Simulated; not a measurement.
**The substitutional impurity Ta_Si in Si3N4 (P6_3/m) at charge +1**

Wanted: the geometry of Ta_Si at charge +1 in Si3N4 (P6_3/m), and the states that it brings. We take a cell of 126 host atoms with 1 Si taken out and 1 Ta put in.

Calculated with an electronic-structure code; plane-wave PAW DFT, PBEsol; relaxation and single points of a defect supercell at fixed charge in a uniform background.

**1. The starting structure**

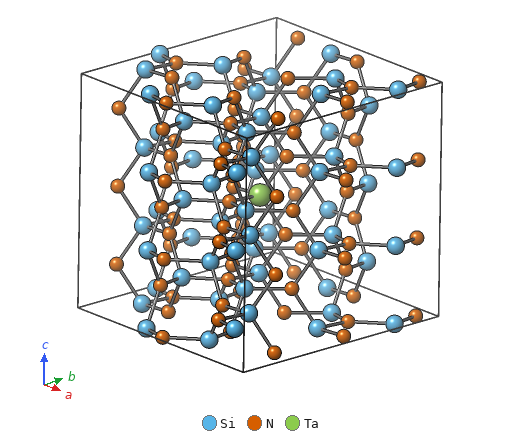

The starting structure, seen slightly off an axis (silicon blue, nitrogen orange, tantalum green). Some periodic images of atoms are drawn too.

The cell holds 126 atoms: 53 Si, 72 N and 1 Ta. Cell: a = 13.206 Å, b = 13.206 Å, c = 8.731 Å, α = 90.0°, β = 90.0°, γ = 120.0°. It derives from Si3N4 (space group P6_3/m). Nearest the centre at fractional (0.353, 0.473, 0.583): Ta44 at 0.00 Å, N62 at 1.73 Å, N113 at 1.74 Å, N71 at 1.74 Å, N67 at 1.74 Å, Si86 at 2.91 Å, Si2 at 2.91 Å, Si56 at 3.00 Å. The cell carries charge +1.

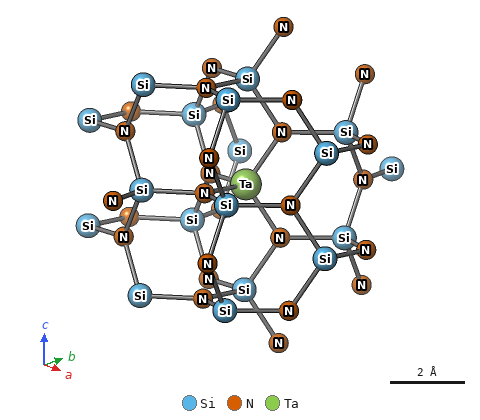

The atoms within 5 Å of the centre.

The host's dielectric constants go in as inputs: (4.29, 4.29, 4.37) for the electrons alone, (8.29, 8.29, 8.25) with the ions, from a response run on this crystal (DFPT, PBEsol) at that run's own cell.

The cell's shortest repeat is 8.7 Å.

**2. Relaxation, PBEsol**

Random displacements of about 0.05 Å break the site symmetry at the start, so that the relaxation can reach a distorted minimum if there is one. Forces are taken at one point at (¼, ¼, ¼). The cell holds 1 electron fewer than the neutral one, with a uniform background that keeps it neutral on the whole.

Input file qp1.relax/input.yaml:

```yaml
crystal:
  lattice:
    - [11.43668588, 6.60297367, 0.0]
    - [-11.43668588, 6.60297367, 0.0]
    - [0.0, 0.0, 2.91025578]
  atoms:
    - { symbol: Si, position: [0.01950046, 0.80655545, 0.75] }
    - { symbol: Si, position: [0.3528338, 0.47322211, 0.75] }
    - { symbol: Si, position: [0.68616713, 0.13988878, 0.75] }
    - { symbol: Si, position: [0.21294502, 0.01950046, 0.25] }
    - { symbol: Si, position: [0.54627835, 0.68616713, 0.25] }
    - { symbol: Si, position: [0.87961168, 0.3528338, 0.25] }
    - { symbol: Si, position: [0.13988878, 0.45372165, 0.25] }
    - { symbol: Si, position: [0.47322211, 0.12038832, 0.25] }
    - { symbol: Si, position: [0.80655545, 0.78705498, 0.25] }
    - { symbol: Si, position: [0.19344455, 0.21294502, 0.75] }
    - { symbol: Si, position: [0.52677789, 0.87961168, 0.75] }
    - { symbol: Si, position: [0.86011122, 0.54627835, 0.75] }
    - { symbol: Si, position: [0.12038832, 0.6471662, 0.75] }
    - { symbol: Si, position: [0.45372165, 0.31383287, 0.75] }
    - { symbol: Si, position: [0.78705498, 0.98049954, 0.75] }
    - { symbol: Si, position: [0.31383287, 0.86011122, 0.25] }
    - { symbol: Si, position: [0.6471662, 0.52677789, 0.25] }
    - { symbol: Si, position: [0.98049954, 0.19344455, 0.25] }
    - { symbol: "N", position: [0.0, 0.66666667, 0.75] }
    - { symbol: "N", position: [0.33333333, 0.33333333, 0.75] }
    - { symbol: "N", position: [0.66666667, 0.0, 0.75] }
    - { symbol: "N", position: [0.0, 0.33333333, 0.25] }
    - { symbol: "N", position: [0.33333333, 0.0, 0.25] }
    - { symbol: "N", position: [0.66666667, 0.66666667, 0.25] }
    - { symbol: "N", position: [0.21345843, 0.45653274, 0.75] }
    - { symbol: "N", position: [0.54679176, 0.12319941, 0.75] }
    - { symbol: "N", position: [0.8801251, 0.78986608, 0.75] }
    - { symbol: "N", position: [0.09025902, 0.8801251, 0.25] }
    - { symbol: "N", position: [0.42359235, 0.54679176, 0.25] }
    - { symbol: "N", position: [0.75692569, 0.21345843, 0.25] }
    - { symbol: "N", position: [0.12319941, 0.57640765, 0.25] }
    - { symbol: "N", position: [0.45653274, 0.24307431, 0.25] }
    - { symbol: "N", position: [0.78986608, 0.90974098, 0.25] }
    - { symbol: "N", position: [0.21013392, 0.09025902, 0.75] }
    - { symbol: "N", position: [0.54346726, 0.75692569, 0.75] }
    - { symbol: "N", position: [0.87680059, 0.42359235, 0.75] }
    - { symbol: "N", position: [0.1198749, 0.21013392, 0.25] }
    - { symbol: "N", position: [0.45320824, 0.87680059, 0.25] }
    - { symbol: "N", position: [0.78654157, 0.54346726, 0.25] }
    - { symbol: "N", position: [0.24307431, 0.78654157, 0.75] }
    - { symbol: "N", position: [0.57640765, 0.45320824, 0.75] }
    - { symbol: "N", position: [0.90974098, 0.1198749, 0.75] }
  supercell: [1, 1, 3]
  defects: [{ substitution: { at: 43, symbol: Ta } }]
total_charge: 1
basis:
  ecutwfc: 420
  xc_grid: 2
hamiltonian:
  xc: pbesol
  pseudopotentials: { kind: paw, paw: { folder: soft_1 }, xc_functional: pbe }
kpoints:
  mp_grid: { grid: [1, 1, 1], shift: [0.25, 0.25, 0.25] }
scf:
  occupations: { method: fixed }
  max_iter: 60
output:
  forces: true
  charged_corrections: { epsilon: [4.29, 4.29, 4.37], static_epsilon: [8.29, 8.29, 8.25] }
relax:
  f_tol: 0.02
  max_steps: 80
  random_displacement: { amplitude: 0.05, seed: 4678 }
checkpoint:
  write: "../qp1.relax.run"
  compress: false
  write_wavefunctions: true
  write_every: 100000
```

The run is started by

```
> dft run input.yaml --threads 4 --pin off --max-ram 15073MiB --backend cpu --events-out ev --progress --plain --runs-dir out
```

Numbers of over 12 decimals in the logs are rounded to 6 here.

Log:

```text
[... repeated set-up lines and file paths are left out, and long positions are rounded to six places ...]
Engine: dft, aarch64-unknown-linux-gnu
Pseudopotentials: kind: paw
Pseudopotential: Si, paw, valence charge 4, recommended cutoff 420 eV (normal), soft_1/Si.paw
Pseudopotential: N, paw, valence charge 5, recommended cutoff 420 eV (normal), soft_1/N.paw
Pseudopotential: Ta, paw, valence charge 13, recommended cutoff 420 eV (normal), soft_1/Ta.paw
Functional definition: PBEsol
  exchange = pbesol_x
  correlation = pbesol_c
Crystal: 126 atoms, lattice volume = 1318.628 Å³
Basis set: ecut = 420 eV, 25805 PW (Γ), exchange–correlation on 180×180×120 points (8 copies of the dense FFT grid, shifted against one another)
Bands: 418, of which v1, the nominal top of the filled ones, is band 292 counted from 1 (291 counted from 0)
Symmetry: 1 space group operations
k-points: 1
Non-local potential: Si, projectors of the file, l = 0: 2, l = 1: 2, l = 2: 1
Non-local potential: N, projectors of the file, l = 0: 2, l = 1: 2, l = 2: 1
Non-local potential: Ta, projectors of the file, l = 0: 3, l = 1: 2, l = 2: 2, l = 3: 1
PAW form: soft (Blöchl's): semilocal exchange-correlation on the pseudo side does not see the compensation charge
PAW frozen core: Si, regenerated for the run's functional, and the local potential with it (the file was generated under x = pbe(κ = 0.804, μ = 0.219515), c = pbe(β = 0.066725))
PAW frozen core: N, regenerated for the run's functional, and the local potential with it (the file was generated under x = pbe(κ = 0.804, μ = 0.219515), c = pbe(β = 0.066725))
PAW frozen core: Ta, regenerated for the run's functional, and the local potential with it (the file was generated under x = pbe(κ = 0.804, μ = 0.219515), c = pbe(β = 0.066725))
PAW one-centre angular grid: Si, 110 points (default); XC on 64 Gauss nodes
PAW one-centre angular grid: N, 110 points (default); XC on 64 Gauss nodes
PAW one-centre angular grid: Ta, 590 points (default); XC on 64 Gauss nodes
Initial density: superposition of atomic densities (chi_scale 0.1, normalization cell, long waves kept (reshape's long-wave potential 0.37 eV rms))
Initial wavefunctions: pseudopotential atomic-orbital guess
Functional: x = pbesol(κ = 0.804, μ = 0.123457), c = pbesol(β = 0.046)
SCF iter   1: F=—  HF=-70252.055312 eV  |F-HF|=—  |Δ(HF+E_count)|=         —  Δρ=1.50e-1  dr2=3.17e2  ethr=3.10e-3  ⟨swp⟩=5.0  Hψ=1652  notcnv=0  defer=124
preconditioner: auto → Resta (q_TF=auto, 2.382 Å⁻¹)  ε∞=3.6  [insulator: Δε(μ)=1.999 eV  Ē_g=15.244 eV  n_scr=282 (ndim 8)  ℏωp=24.5 eV  f_vac=0.011  ε∞_Penn≈3.6]
SCF iter   2: F=—  HF=-70155.183488 eV  |F-HF|=—  |Δ(HF+E_count)|=    9.69e1  Δρ=4.90e-2  dr2=2.06e1  ethr=3.10e-3  ⟨swp⟩=4.0  Hψ=943  notcnv=0  defer=124
SCF iter   3: F=—  HF=-70151.043747 eV  |F-HF|=—  |Δ(HF+E_count)|=    4.14e0  Δρ=2.34e-2  dr2=4.16e0  ethr=3.10e-3  ⟨swp⟩=3.0  Hψ=432  notcnv=0  defer=124
SCF iter   4: F=—  HF=-70150.433404 eV  |F-HF|=—  |Δ(HF+E_count)|=   6.10e-1  Δρ=3.10e-3  dr2=1.80e-1  ethr=7.13e-4  ⟨swp⟩=3.0  Hψ=585  notcnv=0  defer=124
SCF iter   5: F=—  HF=-70150.444439 eV  |F-HF|=—  |Δ(HF+E_count)|=   1.10e-2  Δρ=1.38e-3  dr2=3.01e-2  ethr=3.08e-5  ⟨swp⟩=4.0  Hψ=593  notcnv=0  defer=124
SCF iter   6: F=—  HF=-70150.459715 eV  |F-HF|=—  |Δ(HF+E_count)|=   1.53e-2  Δρ=7.47e-4  dr2=8.88e-3  ethr=5.16e-6  ⟨swp⟩=3.0  Hψ=583  notcnv=0  defer=124
SCF iter   7: F=—  HF=-70150.463311 eV  |F-HF|=—  |Δ(HF+E_count)|=   3.60e-3  Δρ=1.67e-4  dr2=5.50e-4  ethr=1.52e-6  ⟨swp⟩=2.0  Hψ=605  notcnv=0  defer=124
SCF iter   8: F=—  HF=-70150.464361 eV  |F-HF|=—  |Δ(HF+E_count)|=   1.05e-3  Δρ=1.09e-4  dr2=1.71e-4  ethr=9.42e-8  ⟨swp⟩=2.0  Hψ=583  notcnv=0  defer=124
SCF iter   9: F=—  HF=-70150.464411 eV  |F-HF|=—  |Δ(HF+E_count)|=   5.02e-5  Δρ=2.87e-5  dr2=1.12e-5  ethr=2.94e-8  ⟨swp⟩=2.0  Hψ=583  notcnv=0  defer=124
SCF iter  10: F=-70150.464422 eV  HF=-70150.464421 eV  |F-HF|=9.79e-7  |Δ(HF+E_count)|=   9.48e-6  Δρ=8.22e-6  dr2=8.89e-7  ethr=1.71e-9  ⟨swp⟩=4.0  Hψ=1179  notcnv=0
SCF 1 converged in 10 iterations: F = -70150.464422 eV  dr2 = 8.89e-7
  greatest PAW one-centre occupation: 0.999 electrons in one spin orbital (limit 2), on the Ta atom at site 43 (counted from 0), in its partial waves of l = 0
relax step   1: F+E_penalty+E_count = -70150.46442152 eV  Δ(F+E_penalty+E_count) = +0.000e0 eV  max|allowed force component| = 1.110e1 eV/Å  Δτ_max = 0.0000 Å  (10 SCF iters, dr2 threshold 1.00e-5 eV, accepted)
[... the SCF cycles and remarks between the steps are left out from here to the last step ...]
relax step   2: F+E_penalty+E_count = -70156.29460623 eV  Δ(F+E_penalty+E_count) = -5.830e0 eV  max|allowed force component| = 2.937e0 eV/Å  Δτ_max = 0.1422 Å  (6 SCF iters, dr2 threshold 1.00e-4 eV, accepted)
relax step   3: F+E_penalty+E_count = -70158.08236660 eV  Δ(F+E_penalty+E_count) = -1.788e0 eV  max|allowed force component| = 3.062e-1 eV/Å  Δτ_max = 0.0833 Å  (6 SCF iters, dr2 threshold 1.00e-4 eV, accepted)
relax step   4: F+E_penalty+E_count = -70158.12149121 eV  Δ(F+E_penalty+E_count) = -3.912e-2 eV  max|allowed force component| = 1.403e-1 eV/Å  Δτ_max = 0.0281 Å  (6 SCF iters, dr2 threshold 5.86e-6 eV, accepted)
relax step   5: F+E_penalty+E_count = -70158.12668950 eV  Δ(F+E_penalty+E_count) = -5.198e-3 eV  max|allowed force component| = 2.756e-2 eV/Å  Δτ_max = 0.0129 Å  (6 SCF iters, dr2 threshold 1.23e-6 eV, accepted)
SCF iter   1: F=—  HF=-70158.127782 eV  |F-HF|=—  |Δ(HF+E_count)|=         —  Δρ=1.81e-4  dr2=4.18e-4  ethr=8.64e-7  ⟨swp⟩=5.0  Hψ=797  notcnv=0  defer=124
SCF iter   2: F=—  HF=-70158.127683 eV  |F-HF|=—  |Δ(HF+E_count)|=   9.86e-5  Δρ=9.65e-5  dr2=1.14e-4  ethr=7.16e-8  ⟨swp⟩=2.0  Hψ=608  notcnv=0  defer=122
SCF iter   3: F=—  HF=-70158.127644 eV  |F-HF|=—  |Δ(HF+E_count)|=   3.94e-5  Δρ=3.51e-5  dr2=1.76e-5  ethr=1.95e-8  ⟨swp⟩=2.0  Hψ=585  notcnv=0  defer=122
SCF iter   4: F=—  HF=-70158.126930 eV  |F-HF|=—  |Δ(HF+E_count)|=   7.14e-4  Δρ=8.79e-6  dr2=8.42e-7  ethr=3.02e-9  ⟨swp⟩=2.0  Hψ=586  notcnv=0  defer=122
SCF iter   5: F=—  HF=-70158.126930 eV  |F-HF|=—  |Δ(HF+E_count)|=   1.20e-8  Δρ=3.28e-6  dr2=1.52e-7  ethr=1.44e-10  ⟨swp⟩=2.0  Hψ=544  notcnv=0  defer=122
SCF iter   6: F=-70158.126930 eV  HF=-70158.126930 eV  |F-HF|=2.62e-9  |Δ(HF+E_count)|=   1.25e-8  Δρ=1.05e-6  dr2=1.49e-8  ethr=1.71e-11  ⟨swp⟩=4.0  Hψ=1188  notcnv=0
SCF 6 converged in 6 iterations: F = -70158.126930 eV  dr2 = 1.49e-8
relax step   6: F+E_penalty+E_count = -70158.12692980 eV  Δ(F+E_penalty+E_count) = -2.403e-4 eV  max|allowed force component| = 6.907e-3 eV/Å  Δτ_max = 0.0030 Å  (6 SCF iters, accepted)
NSCF: frozen V_eff on 1 k-points
the band table was solved once a step of the walk had ended and its energy, with any forces and stress, was formed, with the checks that follow a solve (2221 applications of the Hamiltonian). They found nothing against the state; [...]
SCF converged after 6 iterations
Free energy (F): -70158.126930 eV
Harris-Foulkes:  -70158.126930 eV  (|F-HF|=2.62e-9)
Internal energy: -70158.126930 eV  (E = F + TS)
E sigma→0 (E₀):  -70158.126930 eV
Fermi energy:    8.062441 eV
--- Per-component energies (eV) ---
  E_band       = 298.983615
  E_kinetic    = 12294.906918
  E_local      = -19431.791620  (includes V_loc(G=0)·N_el)
  E_nonlocal   = 3643.835736
  E_hartree    = 6900.710042
  E_xc         = -7629.316770
  E_vxc        = -8307.250582  (∫ρ·V_xc dr)
  E_paw        = -43479.426847  (= ΣΔE_a)
  E_vpaw       = -1702.201544  (= ΣTr[D̂ρ^β])
  E_aug_tail   = 0.064700  (compensation charges beyond the density's cutoff)
  E_ewald      = -22461.018633
  E_core_change = 3.909545  (= ΣΔE_core)
  E_smearing   = -0.000000  (= −TS)
  E_closure    = 0.000000  (closes the sum)
  E_deformation_potential = 16.458729  (in the stress; not in F)
  Σ components = -70158.126930   (vs F -70158.126930, Δ=0.00e0)
--- Forces (eV/Å), atoms counted from 1 ---
  atom   1  Si    -0.00022886     0.00173372    -0.00060652
  atom   2  Si     0.00118342     0.00047390     0.00232395
  [... 41 atoms left out ...]
  atom  44  Ta     0.00690754    -0.00354114    -0.00129977
  [... 7 atoms left out ...]
  atom  52  Si     0.00132773    -0.00318639    -0.00008684
  [... 3 atoms left out ...]
  atom  56  Si     0.00311629    -0.00069451    -0.00108187
  [... 5 atoms left out ...]
  atom  62  N     -0.00427678     0.00102230    -0.00054289
  [... 4 atoms left out ...]
  atom  67  N      0.00020927     0.00525221     0.00014437
  [... 3 atoms left out ...]
  atom  71  N     -0.00232983     0.00037875     0.00101854
  [... 14 atoms left out ...]
  atom  86  Si     0.00063103     0.00044012    -0.00257533
  [... 2 atoms left out ...]
  atom  89  Si     0.00287688     0.00189171     0.00286679
  [... 23 atoms left out ...]
  atom 113  N     -0.00168797    -0.00052197    -0.00145055
  [... 13 atoms left out ...]
  max |Σ_I F_I| component: 4.60e-5 eV/Å
--- Charged-cell corrections in eV (Makov–Payne, q = +1.000 e, ε = [8.290, 8.290, 8.250]) ---
  F (periodic)     = -70158.126930  (uncorrected; the corrections below are reported, never added to it)
  E_corr1          = +0.218289  (monopole, q²α_M/2ε̄L, of the cell on which ε is isotropic)
  F Makov-Payne    = -70157.908640  (F + E_corr1; no measured alignment; for a localised charge, not one spread in a band: unchecked)
  no potential alignment in this run, which stands beside a crystal: run the host's input off dft write-host-input, and read the two finished runs by dft place-levels (neither reads a slab, a wire or a sheet, whose cell leaves a vacuum)
--- Band table (eV) ---
  k-point 0: bands = ["-59.6564", "-26.4654", "-26.4500", "-26.3199", [... 410 left out ...] "17.2598", "17.2979", "17.3104", "17.3458"]
--- Relaxed structure (6 steps of the walk, 6 accepted, 0 SCFs on fresh bases) ---
  F+E_penalty+E_count = -70158.12692980 eV   max|allowed force component| = 6.907e-3 eV/Å
  atoms:
    - { symbol: Si, position: [0.019246, 0.805616, 0.249106] }
    - { symbol: Si, position: [0.352277, 0.473588, 0.243115] }
    [... 41 atoms left out ...]
    - { symbol: Ta, position: [0.362519, 0.476272, 0.583247] }
    [... 7 atoms left out ...]
    - { symbol: Si, position: [0.186339, 0.202431, 0.583252] }
    [... 3 atoms left out ...]
    - { symbol: Si, position: [0.455550, 0.308911, 0.583247] }
    [... 5 atoms left out ...]
    - { symbol: N, position: [0.329038, 0.317617, 0.583293] }
    [... 4 atoms left out ...]
    - { symbol: N, position: [0.208283, 0.456928, 0.583273] }
    [... 3 atoms left out ...]
    - { symbol: N, position: [0.432869, 0.555665, 0.397303] }
    [... 14 atoms left out ...]
    - { symbol: Si, position: [0.352266, 0.473589, 0.923385] }
    [... 2 atoms left out ...]
    - { symbol: Si, position: [0.555092, 0.695637, 0.754579] }
    [... 23 atoms left out ...]
    - { symbol: N, position: [0.432821, 0.555701, 0.769200] }
    [... 13 atoms left out ...]
```

Run time: 3.1 min. Hardware: 4 threads of Arm Neoverse V1, shared host; peak memory 3.1 GiB.

Step by step:

```tsv
step	energy less that of the first step (eV)	largest force component (eV/Å)
1	0.0000	11.0986
2	-5.8302	2.9371
3	-7.6179	0.3062
4	-7.6571	0.1403
5	-7.6623	0.0276
6	-7.6625	0.0069
```

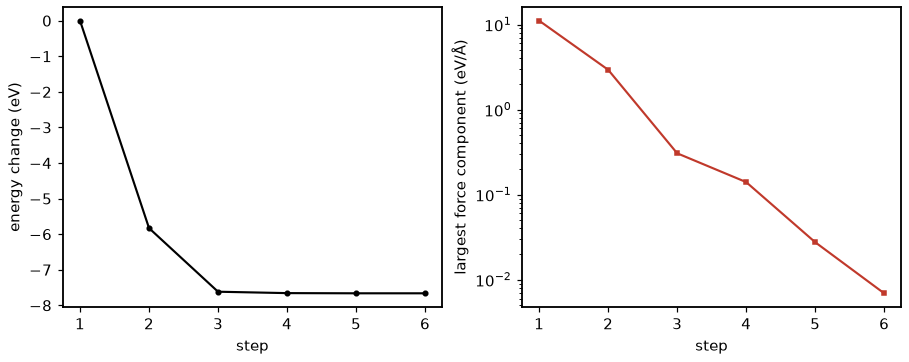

Energy and largest force along the relaxation.

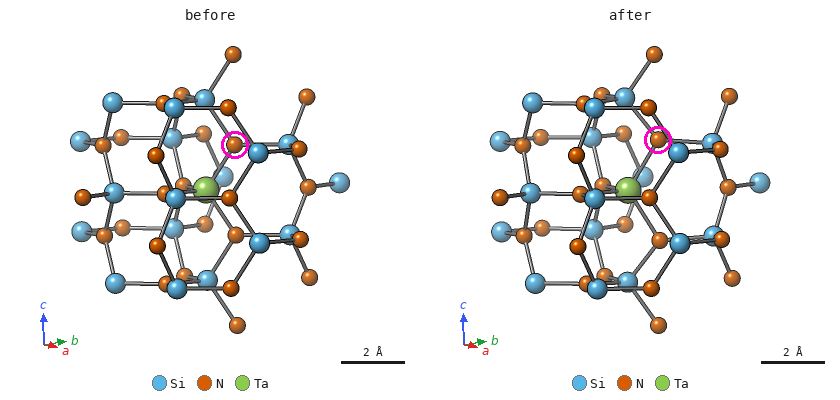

Before and after: the atoms that start within 5 Å of the centre. N113, which moves most, is ringed if it is among them.

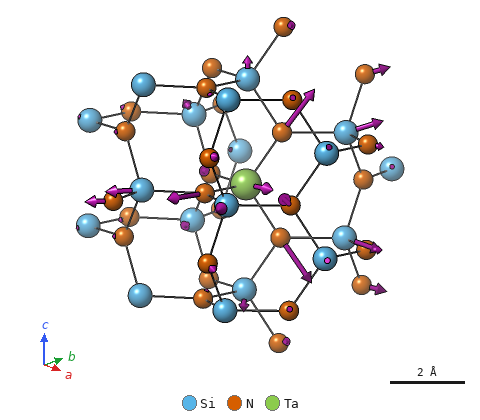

Displacements in the relaxation from the typed sites near the centre, exaggerated, the mean shift taken out; the longest in the cell stands for 0.21 Å.

The atoms that moved most (Å, from the sites as typed, ahead of the random displacement, the mean shift of all atoms taken out):

```tsv
atom	dx	dy	dz	length
N113	0.007	0.120	0.168	0.207
N71	0.008	0.120	-0.168	0.207
N62	0.134	-0.132	0.000	0.188
N83	-0.139	-0.036	0.000	0.144
Si47	-0.004	0.121	-0.041	0.128
Si89	-0.005	0.121	0.041	0.128
Si52	0.042	-0.116	0.000	0.124
Ta44	0.079	0.084	0.000	0.115
```

The largest force component ends at 0.0069 eV/Å, within the tolerance of 0.02 eV/Å. The energy fell by 7.66 eV, counted from the randomly displaced start.

Neighbours of Ta44 at the end:

```tsv
atom	distance (Å)
N71	1.904
N113	1.904
N62	1.913
N67	1.922
N83	2.845
Si2	2.972
Si86	2.972
Si56	3.018
```

(Continued in part 2 of 2.)

[Logs are printed without paths, hosts, clocks, repeated set-up lines and the standing remarks that a program may print on its own settings, such as how far it seeks lower states.]

[Hosts, paths, dates, database ids (printed as entryN), source tags and the programs' standing remarks are cut or masked in the printed files.]

[A defect's name tells the site on which it was built; relaxed atoms can leave that site.]

[For some hosts the program warned that the k-mesh of the response run may be too coarse for force constants and the static dielectric constant; such warnings are not shown here.]
